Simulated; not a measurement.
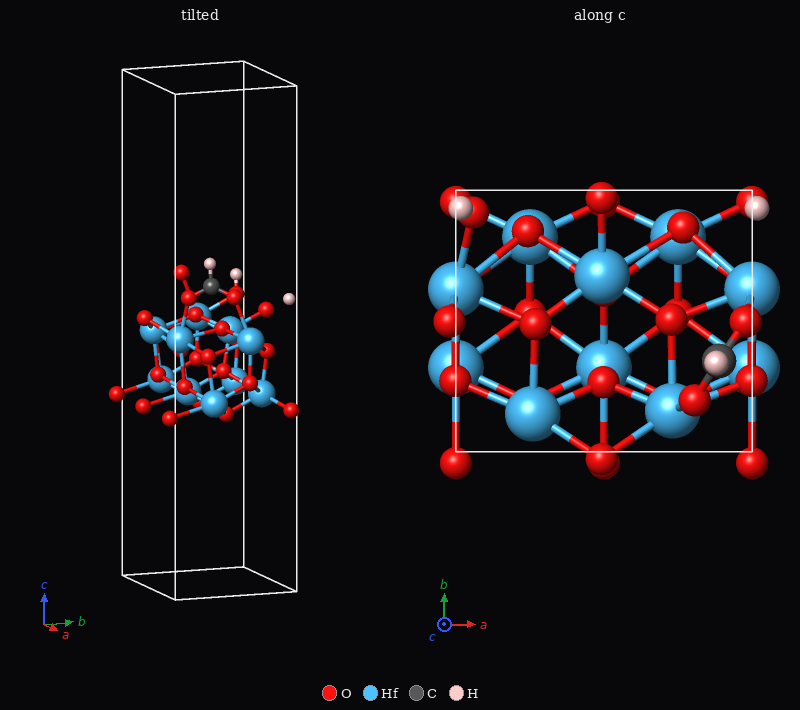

View slightly off an axis and along the c axis, drawn as a ball-and-stick model. The wireframe shows the simulation cell.

What is this?

The formula is Hf$_{8}$H$_{2}$CO$_{18}$. One cell contains 8 Hf, 2 H, 1 C, 18 O, 29 atoms in all.

The structure comes from a structure based on an entry of the Materials Project, from which, or from its relaxed cell, a slab was cut and an adsorbate added. Earlier steps of the study, as a rule a relaxation of our own, may have changed the cell and positions, so they can lie some per cent off the listed ones. An electronic-structure calculation with the program was run on it.

At this level of theory the run's own cell isn't at rest (force components up to 1.6 eV/Å), so its distances can differ from those at equilibrium, the more so the softer the solid.

Run time: the PBE+D3(BJ) single point behind this (29 atoms in its input) needed 33 s of wall time on 4 threads of Intel Xeon at 2.7 GHz, with a peak memory of 3.3 GiB. The host was shared with other jobs. The program was a development build.
